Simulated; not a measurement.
# The substitutional impurity P_Sr in SrO (Fm-3m) at charge −1

Wanted: the geometry of P_Sr at charge −1 in SrO (Fm-3m), and the states that it brings. We take a cell of 54 host atoms with 1 Sr taken out and 1 P put in.

Program: an electronic-structure code. Level of theory: plane-wave PAW DFT, r2SCAN; relaxation and single points of a defect supercell at fixed charge in a uniform background. Results are calculated unless marked as measured.

### 1. Set-up

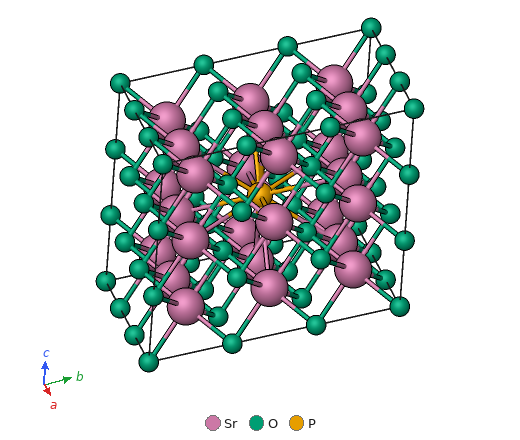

Start, viewed slightly off an axis; strontium pink, oxygen teal, phosphorus orange. Bonds to atoms that aren't drawn are left out. Some periodic images of atoms are drawn too.

The cell holds 54 atoms: 26 Sr, 27 O and 1 P. Its edges and angles: a = 10.947 Å, b = 10.947 Å, c = 10.947 Å, α = 60.0°, β = 60.0°, γ = 60.0°. It derives from SrO (space group Fm-3m). Nearest the centre at fractional (0.500, 0.500, 0.500): P27 at 0.00 Å, O30 at 2.58 Å, O36 at 2.58 Å, O52 at 2.58 Å, O48 at 2.58 Å, O46 at 2.58 Å, O34 at 2.58 Å, Sr11 at 3.65 Å. The cell carries charge −1.

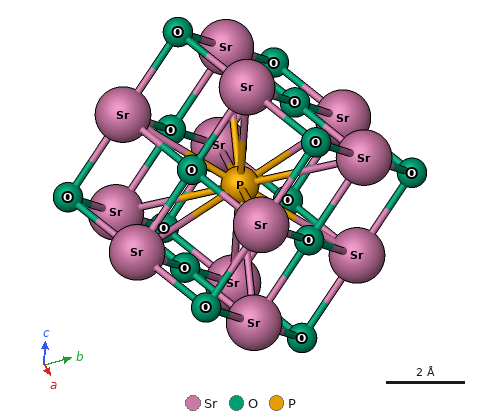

The atoms within 5 Å of the centre.

Structure file:

```xyz
54
Lattice="0.0000 7.7404 7.7404 7.7404 0.0000 7.7404 7.7404 7.7404 0.0000" Properties=species:S:1:pos:R:3 pbc="T T T"
Sr    2.5801    2.5801    2.5801
O     0.0000    0.0000    0.0000
Sr    5.1603    5.1603    2.5801
O     2.5801    2.5801    0.0000
Sr    7.7404    7.7404    2.5801
O     5.1603    5.1603    0.0000
Sr    5.1603    2.5801    5.1603
O     2.5801    0.0000    2.5801
Sr    7.7404    5.1603    5.1603
O     5.1603    2.5801    2.5801
Sr   10.3205    7.7404    5.1603
O     7.7404    5.1603    2.5801
Sr    7.7404    2.5801    7.7404
O     5.1603    0.0000    5.1603
Sr   10.3205    5.1603    7.7404
O     7.7404    2.5801    5.1603
Sr   12.9007    7.7404    7.7404
O    10.3205    5.1603    5.1603
Sr    2.5801    5.1603    5.1603
O     0.0000    2.5801    2.5801
Sr    5.1603    7.7404    5.1603
O     2.5801    5.1603    2.5801
Sr    7.7404   10.3205    5.1603
O     5.1603    7.7404    2.5801
Sr    5.1603    5.1603    7.7404
O     2.5801    2.5801    5.1603
P     7.7404    7.7404    7.7404
O     5.1603    5.1603    5.1603
Sr   10.3205   10.3205    7.7404
O     7.7404    7.7404    5.1603
Sr    7.7404    5.1603   10.3205
O     5.1603    2.5801    7.7404
Sr   10.3205    7.7404   10.3205
O     7.7404    5.1603    7.7404
Sr   12.9007   10.3205   10.3205
O    10.3205    7.7404    7.7404
Sr    2.5801    7.7404    7.7404
O     0.0000    5.1603    5.1603
Sr    5.1603   10.3205    7.7404
O     2.5801    7.7404    5.1603
Sr    7.7404   12.9007    7.7404
O     5.1603   10.3205    5.1603
Sr    5.1603    7.7404   10.3205
O     2.5801    5.1603    7.7404
Sr    7.7404   10.3205   10.3205
O     5.1603    7.7404    7.7404
Sr   10.3205   12.9007   10.3205
O     7.7404   10.3205    7.7404
Sr    7.7404    7.7404   12.9007
O     5.1603    5.1603   10.3205
Sr   10.3205   10.3205   12.9007
O     7.7404    7.7404   10.3205
Sr   12.9007   12.9007   12.9007
O    10.3205   10.3205   10.3205
```

Screening for the image-charge correction: ε∞ = 3.86, ε0 = 21.43, computed on the host (DFPT, PBEsol, on the r2SCAN cell), and a cell off the functional's own equilibrium shifts the ionic part.

The cell's shortest repeat is 10.9 Å.

### 2. Relaxation, r2SCAN

Each atom starts 0.05 Å or so off its site in a random direction: a symmetric start keeps its symmetry, and would miss off-centre moves and Jahn–Teller distortions. Forces are taken at one point at (¼, ¼, ¼). The cell holds 1 electron more than the neutral one, with a uniform background that keeps it neutral on the whole.

A first try with fixed occupations did not converge (80 cycles in all, 99 s). This run has a Fermi–Dirac width of 0.01 eV.

Input file qm1.relax_smeared/input.yaml:

```yaml
crystal:
  lattice:
    - [0.0, 2.58013597, 2.58013597]
    - [2.58013597, 0.0, 2.58013597]
    - [2.58013597, 2.58013597, 0.0]
  atoms:
    - { symbol: Sr, position: [0.5, 0.5, 0.5] }
    - { symbol: O, position: [0.0, 0.0, 0.0] }
  supercell: [3, 3, 3]
  defects: [{ substitution: { at: 26, symbol: P } }]
total_charge: -1
basis:
  ecutwfc: 500
  xc_grid: 2
hamiltonian:
  xc: r2scan
  pseudopotentials: { kind: paw, paw: { folder: soft_1 } }
kpoints:
  mp_grid: { grid: [1, 1, 1], shift: [0.25, 0.25, 0.25] }
scf:
  occupations: { method: fermi_dirac, width: 0.01 }
  max_iter: 80
output:
  forces: true
  charged_corrections: { epsilon: 3.86, static_epsilon: 21.43 }
relax:
  f_tol: 0.02
  max_steps: 80
  random_displacement: { amplitude: 0.05, seed: 1218 }
checkpoint:
  write: "../qm1.relax_smeared.run"
  compress: false
  write_wavefunctions: true
  write_every: 100000
```

Started as:

```console
$ dft run input.yaml --threads 4 --pin off --max-ram 15073MiB --backend cpu --events-out ev --progress --plain --runs-dir out
```

Numbers of over 12 decimals in the logs are rounded to 6 here.

Output:

```text
[... repeated set-up lines and file paths are left out, and long positions are rounded to six places ...]
Engine: dft, aarch64-unknown-linux-gnu
Pseudopotentials: kind: paw
Pseudopotential: Sr, paw, valence charge 10, recommended cutoff 500 eV (meta_gga), soft_1/Sr.paw
Pseudopotential: O, paw, valence charge 6, recommended cutoff 500 eV (meta_gga), soft_1/O.paw
Pseudopotential: P, paw, valence charge 5, recommended cutoff 500 eV (meta_gga), soft_1/P.paw
Functional definition: r2SCAN
  parameter k0 = 0.174
  parameter k1 = 0.065
  parameter a1 = 4.9479
  exchange = r2scan_x(k0 = k0, k1 = k1, a1 = a1)
  correlation = r2scan_c
Crystal: 54 atoms, lattice volume = 927.516 Å³
Basis set: ecut = 500 eV, 23505 PW (Γ), exchange–correlation on 160×160×160 points (8 copies of the dense FFT grid, shifted against one another)
Bands: 268, of which v1, the nominal top of the filled ones, is band 214 counted from 1 (213 counted from 0)
Symmetry: 1 space group operations
k-points: 1
Non-local potential: Sr, projectors of the file, l = 0: 3, l = 1: 2, l = 2: 2
Non-local potential: O, projectors of the file, l = 0: 2, l = 1: 2, l = 2: 1
Non-local potential: P, projectors of the file, l = 0: 2, l = 1: 2, l = 2: 1
PAW form: soft (Blöchl's): semilocal exchange-correlation on the pseudo side does not see the compensation charge
PAW frozen core: Sr, regenerated for the run's functional (the file was generated under x = pbe(κ = 0.804, μ = 0.219515), c = pbe(β = 0.066725))
PAW frozen core: O, regenerated for the run's functional (the file was generated under x = pbe(κ = 0.804, μ = 0.219515), c = pbe(β = 0.066725))
PAW frozen core: P, regenerated for the run's functional (the file was generated under x = pbe(κ = 0.804, μ = 0.219515), c = pbe(β = 0.066725))
PAW one-centre angular grid: Sr, 302 points (default); XC on 160 Gauss nodes
PAW one-centre angular grid: O, 302 points (default); XC on 160 Gauss nodes
PAW one-centre angular grid: P, 302 points (default); XC on 160 Gauss nodes
Initial density: superposition of atomic densities (chi_scale 0.1, normalization cell, long waves kept (reshape's long-wave potential 0.30 eV rms))
Initial wavefunctions: pseudopotential atomic-orbital guess
Functional: x = r2scan, c = r2scan; τ floored in thin density (d = 2e-4 eV/Å³)
SCF iter   1: F=—  HF=-108624.071881 eV  |F-HF|=—  |Δ(HF+E_count)|=         —  Δρ=8.21e-2  dr2=8.33e1  dr2_τ=2.24e0  ethr=3.10e-3  ⟨swp⟩=12.0  Hψ=1623  notcnv=0  defer=16
preconditioner: auto → Resta (q_TF=auto, 2.398 Å⁻¹)  ε∞=3.4  [insulator: Δε(μ)=0.040 eV  Ē_g=15.247 eV  σ=0.010 eV  W_gap=0.76  n_scr=180 (ndim 8)  ℏωp=23.6 eV  f_vac=0.000  D(μ)=45.29/eV (n_scr^D=410)  ε∞_Penn≈3.4]
SCF iter   2: F=—  HF=-108615.139703 eV  |F-HF|=—  |Δ(HF+E_count)|=    8.93e0  Δρ=3.61e-2  dr2=1.47e1  dr2_τ=2.12e0  ethr=3.10e-3  ⟨swp⟩=4.0  Hψ=607  notcnv=0  defer=45
SCF iter   3: F=—  HF=-108614.110587 eV  |F-HF|=—  |Δ(HF+E_count)|=    1.03e0  Δρ=1.94e-2  dr2=4.10e0  dr2_τ=1.79e-1  ethr=3.10e-3  ⟨swp⟩=2.0  Hψ=482  notcnv=0  defer=45
SCF iter   4: F=—  HF=-108615.287562 eV  |F-HF|=—  |Δ(HF+E_count)|=    1.18e0  Δρ=2.21e-2  dr2=4.84e0  dr2_τ=2.75e-1  ethr=9.58e-4  ⟨swp⟩=3.0  Hψ=405  notcnv=0  defer=45
SCF iter   5: F=—  HF=-108615.062451 eV  |F-HF|=—  |Δ(HF+E_count)|=   2.25e-1  Δρ=1.14e-2  dr2=2.52e0  dr2_τ=7.06e-2  ethr=9.58e-4  ⟨swp⟩=3.0  Hψ=404  notcnv=0  defer=45
SCF iter   6: F=—  HF=-108614.958267 eV  |F-HF|=—  |Δ(HF+E_count)|=   1.04e-1  Δρ=1.17e-2  dr2=1.34e0  dr2_τ=3.70e-2  ethr=5.89e-4  ⟨swp⟩=5.0  Hψ=413  notcnv=0  defer=42
SCF iter   7: F=—  HF=-108614.927520 eV  |F-HF|=—  |Δ(HF+E_count)|=   3.07e-2  Δρ=6.68e-3  dr2=4.37e-1  dr2_τ=1.32e-2  ethr=3.14e-4  ⟨swp⟩=2.0  Hψ=227  notcnv=0  defer=42
SCF iter   8: F=—  HF=-108614.944575 eV  |F-HF|=—  |Δ(HF+E_count)|=   1.71e-2  Δρ=9.95e-3  dr2=9.70e-1  dr2_τ=3.19e-2  ethr=1.02e-4  ⟨swp⟩=2.0  Hψ=321  notcnv=0  defer=42
SCF iter   9: F=—  HF=-108614.924408 eV  |F-HF|=—  |Δ(HF+E_count)|=   2.02e-2  Δρ=4.25e-3  dr2=1.76e-1  dr2_τ=2.27e-3  ethr=1.02e-4  ⟨swp⟩=2.0  Hψ=236  notcnv=0  defer=42
SCF iter  10: F=—  HF=-108614.926914 eV  |F-HF|=—  |Δ(HF+E_count)|=   2.51e-3  Δρ=4.20e-3  dr2=1.74e-1  dr2_τ=5.18e-3  ethr=4.10e-5  ⟨swp⟩=2.0  Hψ=230  notcnv=0  defer=42
SCF iter  11: F=—  HF=-108614.926072 eV  |F-HF|=—  |Δ(HF+E_count)|=   8.42e-4  Δρ=3.16e-3  dr2=9.89e-2  dr2_τ=1.29e-3  ethr=4.06e-5  ⟨swp⟩=1.0  Hψ=226  notcnv=0  defer=42
SCF iter  12: F=—  HF=-108614.925236 eV  |F-HF|=—  |Δ(HF+E_count)|=   8.36e-4  Δρ=1.47e-3  dr2=2.09e-2  dr2_τ=7.22e-4  ethr=2.31e-5  ⟨swp⟩=1.0  Hψ=226  notcnv=0  defer=42
SCF iter  13: F=—  HF=-108614.925555 eV  |F-HF|=—  |Δ(HF+E_count)|=   3.18e-4  Δρ=1.51e-3  dr2=2.21e-2  dr2_τ=4.51e-4  ethr=4.88e-6  ⟨swp⟩=2.0  Hψ=240  notcnv=0  defer=42
SCF iter  14: F=—  HF=-108614.925696 eV  |F-HF|=—  |Δ(HF+E_count)|=   1.41e-4  Δρ=1.57e-3  dr2=2.40e-2  dr2_τ=6.96e-4  ethr=4.88e-6  ⟨swp⟩=2.0  Hψ=227  notcnv=0  defer=42
SCF iter  15: F=—  HF=-108614.925961 eV  |F-HF|=—  |Δ(HF+E_count)|=   2.65e-4  Δρ=2.07e-3  dr2=4.23e-2  dr2_τ=6.60e-4  ethr=4.88e-6  ⟨swp⟩=1.0  Hψ=309  notcnv=0  defer=42
SCF iter  16: F=—  HF=-108614.925040 eV  |F-HF|=—  |Δ(HF+E_count)|=   9.20e-4  Δρ=1.15e-4  dr2=1.10e-4  dr2_τ=5.35e-5  ethr=4.88e-6  ⟨swp⟩=1.0  Hψ=226  notcnv=0  defer=42
SCF iter  17: F=—  HF=-108614.926992 eV  |F-HF|=—  |Δ(HF+E_count)|=   1.95e-3  Δρ=7.04e-4  dr2=4.89e-3  dr2_τ=1.25e-4  ethr=2.56e-8  ⟨swp⟩=3.0  Hψ=562  notcnv=0  defer=42
SCF iter  18: F=—  HF=-108614.926919 eV  |F-HF|=—  |Δ(HF+E_count)|=   7.30e-5  Δρ=3.64e-4  dr2=1.29e-3  dr2_τ=1.75e-5  ethr=2.56e-8  ⟨swp⟩=2.0  Hψ=311  notcnv=0  defer=42
SCF iter  19: F=—  HF=-108614.926897 eV  |F-HF|=—  |Δ(HF+E_count)|=   2.13e-5  Δρ=6.80e-5  dr2=4.52e-5  dr2_τ=1.35e-6  ethr=2.56e-8  ⟨swp⟩=2.0  Hψ=229  notcnv=0  defer=42
SCF iter  20: F=—  HF=-108614.926898 eV  |F-HF|=—  |Δ(HF+E_count)|=   6.42e-7  Δρ=7.86e-5  dr2=6.09e-5  dr2_τ=1.48e-6  ethr=1.06e-8  ⟨swp⟩=1.0  Hψ=226  notcnv=0  defer=42
SCF iter  21: F=—  HF=-108614.926898 eV  |F-HF|=—  |Δ(HF+E_count)|=   2.71e-7  Δρ=6.62e-5  dr2=4.34e-5  dr2_τ=1.00e-6  ethr=1.06e-8  ⟨swp⟩=2.0  Hψ=227  notcnv=0  defer=42
SCF iter  22: F=-108614.926891 eV  HF=-108614.926897 eV  |F-HF|=5.97e-6  |Δ(HF+E_count)|=   7.05e-7  Δρ=3.14e-5  dr2=9.61e-6  dr2_τ=2.02e-7  ethr=2.34e-9  ⟨swp⟩=3.0  Hψ=728  notcnv=0
SCF 1 converged in 22 iterations: F = -108614.926891 eV  dr2 = 9.61e-6
  greatest PAW one-centre occupation: 0.989 electrons in one spin orbital (limit 2), on the Sr atom at site 22 (counted from 0), in its partial waves of l = 0
[...]
relax step   6: F+E_penalty+E_count = -108617.68079037 eV  Δ(F+E_penalty+E_count) = -5.743e-1 eV  max|allowed force component| = 1.268e0 eV/Å  Δτ_max = 0.1960 Å  (6 SCF iters, dr2 threshold 1.00e-4 eV, accepted)
relax step   7: F+E_penalty+E_count = -108618.32612136 eV  Δ(F+E_penalty+E_count) = -6.453e-1 eV  max|allowed force component| = 9.753e-1 eV/Å  Δτ_max = 0.1955 Å  (6 SCF iters, dr2 threshold 1.00e-4 eV, accepted)
relax step   8: F+E_penalty+E_count = -108618.82993076 eV  Δ(F+E_penalty+E_count) = -5.038e-1 eV  max|allowed force component| = 8.635e-1 eV/Å  Δτ_max = 0.1952 Å  (6 SCF iters, dr2 threshold 1.00e-4 eV, accepted)
relax step   9: F+E_penalty+E_count = -108619.07306834 eV  Δ(F+E_penalty+E_count) = -2.431e-1 eV  max|allowed force component| = 4.301e-1 eV/Å  Δτ_max = 0.1276 Å  (6 SCF iters, dr2 threshold 1.00e-4 eV, accepted)
relax step  10: F+E_penalty+E_count = -108619.16745648 eV  Δ(F+E_penalty+E_count) = -9.439e-2 eV  max|allowed force component| = 1.162e-1 eV/Å  Δτ_max = 0.1094 Å  (6 SCF iters, dr2 threshold 4.59e-5 eV, accepted)
relax step  11: F+E_penalty+E_count = -108619.17519781 eV  Δ(F+E_penalty+E_count) = -7.741e-3 eV  max|allowed force component| = 1.669e-1 eV/Å  Δτ_max = 0.0673 Å  (8 SCF iters, dr2 threshold 9.85e-7 eV, accepted)
relax step  12: F+E_penalty+E_count = -108619.19246343 eV  Δ(F+E_penalty+E_count) = -1.727e-2 eV  max|allowed force component| = 2.438e-2 eV/Å  Δτ_max = 0.0379 Å  (7 SCF iters, dr2 threshold 2.03e-6 eV, accepted)
relax step  13: F+E_penalty+E_count = -108619.19276202 eV  Δ(F+E_penalty+E_count) = -2.986e-4 eV  max|allowed force component| = 2.085e-2 eV/Å  Δτ_max = 0.0077 Å  (6 SCF iters, accepted)
SCF iter   1: F=—  HF=-108619.190922 eV  |F-HF|=—  |Δ(HF+E_count)|=         —  Δρ=2.01e-4  dr2=3.23e-4  dr2_τ=1.33e-3  ethr=6.47e-7  ⟨swp⟩=6.0  Hψ=723  notcnv=0  defer=46
SCF iter   2: F=—  HF=-108619.191200 eV  |F-HF|=—  |Δ(HF+E_count)|=   2.78e-4  Δρ=1.04e-4  dr2=8.02e-5  dr2_τ=3.53e-6  ethr=7.55e-8  ⟨swp⟩=2.0  Hψ=497  notcnv=0  defer=46
SCF iter   3: F=—  HF=-108619.192925 eV  |F-HF|=—  |Δ(HF+E_count)|=   1.73e-3  Δρ=5.50e-5  dr2=2.31e-5  dr2_τ=2.94e-6  ethr=1.87e-8  ⟨swp⟩=2.0  Hψ=410  notcnv=0  defer=46
SCF iter   4: F=—  HF=-108619.192922 eV  |F-HF|=—  |Δ(HF+E_count)|=   3.09e-6  Δρ=1.05e-5  dr2=9.90e-7  dr2_τ=7.85e-8  ethr=5.40e-9  ⟨swp⟩=2.0  Hψ=410  notcnv=0  defer=46
SCF iter   5: F=-108619.192923 eV  HF=-108619.192923 eV  |F-HF|=1.92e-8  |Δ(HF+E_count)|=   3.82e-7  Δρ=3.16e-6  dr2=8.23e-8  dr2_τ=7.94e-9  ethr=2.34e-11  ⟨swp⟩=4.0  Hψ=1192  notcnv=0
SCF 14 converged in 5 iterations: F = -108619.192923 eV  dr2 = 8.23e-8
relax step  14: F+E_penalty+E_count = -108619.19292276 eV  Δ(F+E_penalty+E_count) = -1.607e-4 eV  max|allowed force component| = 1.276e-2 eV/Å  Δτ_max = 0.0069 Å  (5 SCF iters, accepted)
NSCF: frozen V_eff on 1 k-points
the band table was solved once a step of the walk had ended and its energy, with any forces and stress, was formed, with the checks that follow a solve (1305 applications of the Hamiltonian). They found nothing against the state; [...]
iter 1 solved again at ethr=1.93e-11 eV; its pass at ethr=3.10e-3 eV (dr2=8.25e-8 eV) is discarded
SCF iter   1: F=—  HF=-108619.192923 eV  |F-HF|=—  |Δ(HF+E_count)|=         —  Δρ=3.16e-6  dr2=8.24e-8  dr2_τ=7.94e-9  ethr=1.93e-11  ⟨swp⟩=1.0  Hψ=747  notcnv=0
SCF iter   2: F=-108619.192923 eV  HF=-108619.192923 eV  |F-HF|=1.19e-8  |Δ(HF+E_count)|=   2.56e-8  Δρ=1.71e-6  dr2=2.81e-8  dr2_τ=1.43e-9  ethr=1.92e-11  ⟨swp⟩=5.0  Hψ=838  notcnv=0
SCF 15 converged in 2 iterations: F = -108619.192923 eV  dr2 = 2.81e-8
NSCF: frozen V_eff on 1 k-points
the band table was solved once a step of the walk had ended and its energy, with any forces and stress, was formed, with the checks that follow a solve (959 applications of the Hamiltonian). They found nothing against the state; [...]
SCF converged after 2 iterations
Free energy (F): -108619.192923 eV
Harris-Foulkes:  -108619.192923 eV  (|F-HF|=1.19e-8)
Internal energy: -108619.192923 eV  (E = F + TS)
E sigma→0 (E₀):  -108619.192923 eV
Fermi energy:    10.655075 eV
--- Per-component energies (eV) ---
  E_band       = -1918.262029
  E_kinetic    = 10804.761515
  E_local      = -24050.241785  (includes V_loc(G=0)·N_el)
  E_nonlocal   = 7476.815822
  E_hartree    = 6562.743124
  E_xc         = -6339.460531
  E_vxc        = -7354.247116  (∫ρ·V_xc dr)
  E_paw        = -75515.432143  (= ΣΔE_a)
  E_vpaw       = -2342.833530  (= ΣTr[D̂ρ^β])
  E_aug_tail   = 0.007159  (compensation charges beyond the density's cutoff)
  E_vtau       = 421.990388  (kinetic-family band-sum trace: ∫τ·v_τ [+ j·A + Jᵃ·Aᵃ] dr)
  E_ewald      = -27553.635889
  E_core_change = -4.750194  (= ΣΔE_core)
  E_smearing   = -0.000000  (= −TS)
  E_closure    = -0.000000  (closes the sum)
  E_deformation_potential = -18.262055  (in the stress; not in F)
  Σ components = -108619.192923   (vs F -108619.192923, Δ=0.00e0)
--- Forces (eV/Å), atoms counted from 1 ---
  atom   1  Sr    -0.00021640    -0.00220643    -0.00161556
  atom   2  O      0.00201320    -0.00027948     0.00047508
  [... 6 atoms left out ...]
  atom   9  Sr     0.00109134     0.00131980    -0.00093730
  [... 1 atom left out ...]
  atom  11  Sr     0.00059150    -0.00153501    -0.00177986
  [... 3 atoms left out ...]
  atom  15  Sr     0.00178977    -0.00265585    -0.00688720
  [... 11 atoms left out ...]
  atom  27  P      0.01280661     0.00004517    -0.00322145
  [... 2 atoms left out ...]
  atom  30  O     -0.00153124    -0.00085335    -0.00226578
  [... 3 atoms left out ...]
  atom  34  O      0.00219562     0.00125341     0.00162986
  [... 1 atom left out ...]
  atom  36  O     -0.00679558    -0.00549452     0.00360668
  [... 9 atoms left out ...]
  atom  46  O     -0.00202268     0.00085408    -0.00003549
  [... 1 atom left out ...]
  atom  48  O     -0.00071665     0.00036808     0.00094298
  [... 3 atoms left out ...]
  atom  52  O      0.00192623    -0.00016625     0.00161512
  [... 2 atoms left out ...]
  max |Σ_I F_I| component: 7.53e-3 eV/Å
--- Charged-cell corrections in eV (Makov–Payne, q = -1.000 e, ε = 21.430) ---
  F (periodic)     = -108619.192923  (uncorrected; the corrections below are reported, never added to it)
  E_corr1          = +0.099502  (monopole, q²α_M/2εL)
  F Makov-Payne    = -108619.093421  (F + E_corr1; no measured alignment; for a localised charge, not one spread in a band: unchecked)
  no potential alignment in this run, which stands beside a crystal: run the host's input off dft write-host-input, and read the two finished runs by dft place-levels (neither reads a slab, a wire or a sheet, whose cell leaves a vacuum)
--- Band table (eV) ---
  k-point 0: bands = ["-26.2530", "-26.2302", "-26.1508", "-26.1274", [... 260 left out ...] "15.3748", "15.4326", "15.4886", "15.5865"]
--- Relaxed structure (14 steps of the walk, 14 accepted, 0 SCFs on fresh bases) ---
  F+E_penalty+E_count = -108619.19292276 eV   max|allowed force component| = 1.276e-2 eV/Å
  atoms:
    - { symbol: Sr, position: [0.161415, 0.169273, 0.167995] }
    - { symbol: O, position: [-0.000319, -0.013547, 0.013707] }
    [... 6 atoms left out ...]
    - { symbol: Sr, position: [0.169519, 0.492113, 0.508130] }
    [... 1 atom left out ...]
    - { symbol: Sr, position: [0.169673, 0.500107, 0.832314] }
    [... 3 atoms left out ...]
    - { symbol: Sr, position: [0.178450, 0.825905, 0.507939] }
    [... 11 atoms left out ...]
    - { symbol: P, position: [0.499851, 0.593234, 0.406543] }
    [... 2 atoms left out ...]
    - { symbol: O, position: [0.316204, 0.320929, 0.679179] }
    [... 3 atoms left out ...]
    - { symbol: O, position: [0.362715, 0.682789, 0.317672] }
    [... 1 atom left out ...]
    - { symbol: O, position: [0.305572, 0.674178, 0.712443] }
    [... 9 atoms left out ...]
    - { symbol: O, position: [0.693798, 0.287753, 0.326025] }
    [... 1 atom left out ...]
    - { symbol: O, position: [0.683159, 0.320978, 0.679268] }
    [... 3 atoms left out ...]
    - { symbol: O, position: [0.636643, 0.682405, 0.317367] }
    [... 2 atoms left out ...]
```

Run time: 5.5 min. Hardware: 4 threads of Arm Neoverse V1, shared host; peak memory 2.2 GiB.

(Part 1 of 2 ends here.)

[Logs are printed without paths, hosts, clocks, repeated set-up lines and the standing remarks that a program may print on its own settings, such as how far it seeks lower states.]

[Hosts, paths, dates, database ids (printed as entryN), source tags and the programs' standing remarks are cut or masked in the printed files.]

[A defect's name tells the site on which it was built; relaxed atoms can leave that site.]

[For some hosts the program warned that the k-mesh of the response run may be too coarse for force constants and the static dielectric constant; such warnings are not shown here.]
